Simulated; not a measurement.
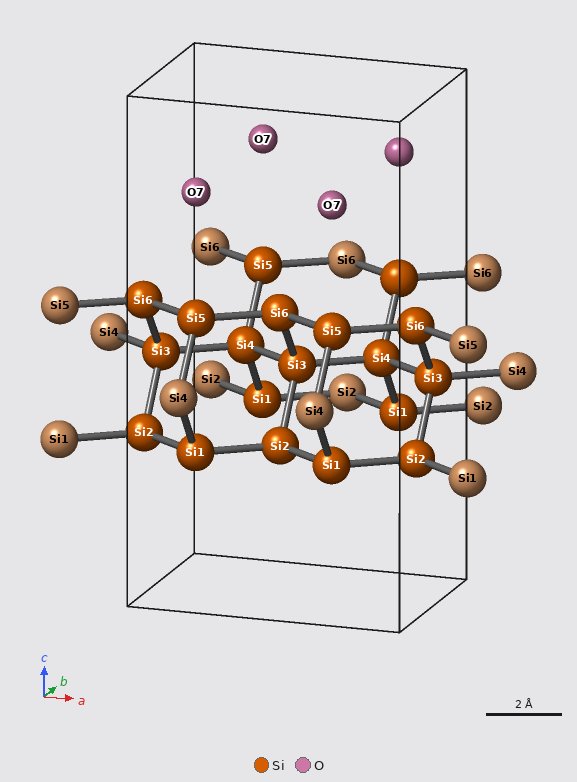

*The structure (ball-and-stick view of the 2 × 1 repeat of the cell, with the vacuum cut short, seen slightly off an axis; neighbours outside the cell are drawn fainter; atoms are numbered from 1 in the order of the input).*

Single-point calculation, with input and output: Si₆O (part 1 of 3)

- system: Si₆O (slab, 7 atoms in the cell)
- method: DFT PBE, scalar-relativistic, plane waves, PAW, PAW set soft_1, spin-polarised

The structure derives from an entry of the Crystallography Open Database. Figures and captions count atoms from 1; the log counts them from 0 in places.

The input
```yaml
crystal:
  lattice:
    - [3.8675355481, 0.0, 0.0]
    - [0.0, 5.4695212251, 0.0]
    - [0.0, 0.0, 20.7238421839]
  atoms:
    - { symbol: Si, position: [0.5, 0.0, 0.1930144017] }
    - { symbol: Si, position: [0.0, 0.25, 0.1930144017] }
    - { symbol: Si, position: [0.0, 0.5024402177, 0.2841169889] }
    - { symbol: Si, position: [0.5, 0.7475597823, 0.2841169889] }
    - { symbol: Si, position: [0.5, 0.0098635002, 0.3727031945] }
    - { symbol: Si, position: [0.0, 0.2401364998, 0.3727031945] }
    - { symbol: O, position: [0.5, 0.0098635002, 0.543038404], spin: 2.0 }
basis:
  ecutwfc: 420
kpoints:
  mp_grid: { grid: [7, 5, 1] }
hamiltonian:
  xc: pbe
  pseudopotentials: { kind: paw, paw: { folder: soft_1 } }
scf:
  occupations: { method: gaussian, width: 0.05 }
output:
  forces: true
  eigenvalues: true
  populations: true
magnetization:
  spin_polarized: true
efield:
  axis: 3
  dipole_correction: true
  ramp_width: 0.04
```

Run on 1 thread of Arm Neoverse V1, 24 GiB of memory available, shared host.

Launched with:
```bash
dft run input.yaml --threads 1 --pin off --max-ram 3072MiB --backend cpu --events-out ev --progress --plain --runs-dir out
```

The program's output
```
Engine: dft, aarch64-unknown-linux-gnu
Pseudopotentials: kind: paw
Pseudopotential: Si, paw, valence charge 4, recommended cutoff 420 eV (normal), [file]
Pseudopotential: O, paw, valence charge 6, recommended cutoff 420 eV (normal), [file]
Functional definition: PBE
  parameter kappa = 0.804
  parameter beta = 0.06672455060314922
  exchange = pbe_x(kappa = kappa, mu = beta*pi^2/3)
  correlation = pbe_c(beta = beta)
Crystal: 7 atoms, lattice volume = 438.383 Å³
Basis set: ecut = 420 eV, 8587 PW (Γ), exchange–correlation on 54×80×288 points (8 copies of the dense FFT grid, shifted against one another)
Bands: 23, of which v1, the nominal top of the filled ones, is band 15 counted from 1 (14 counted from 0)
Symmetry: 2 space group operations
k-points: 12 of 35 (time reversal used)
Non-local potential: Si, projectors of the file, l = 0: 2, l = 1: 2, l = 2: 1
Non-local potential: O, projectors of the file, l = 0: 2, l = 1: 2, l = 2: 1
PAW form: soft (Blöchl's): semilocal exchange-correlation on the pseudo side does not see the compensation charge
PAW one-centre angular grid: Si, 110 points (default); XC on 64 Gauss nodes
PAW one-centre angular grid: O, 110 points (default); XC on 64 Gauss nodes
Starting moments: Σ|m| = 2 μB on 1 of 7 sites
Initial wavefunctions: pseudopotential atomic-orbital guess
Functional: x = pbe(κ = 0.804, μ = 0.2195149727645171), c = pbe(β = 0.06672455060314922)
```

Run time: the PBE single point behind this (7 atoms in its input) needed 70 s of wall time on one thread of Arm Neoverse V1. The machine was shared, and the program was a development build.
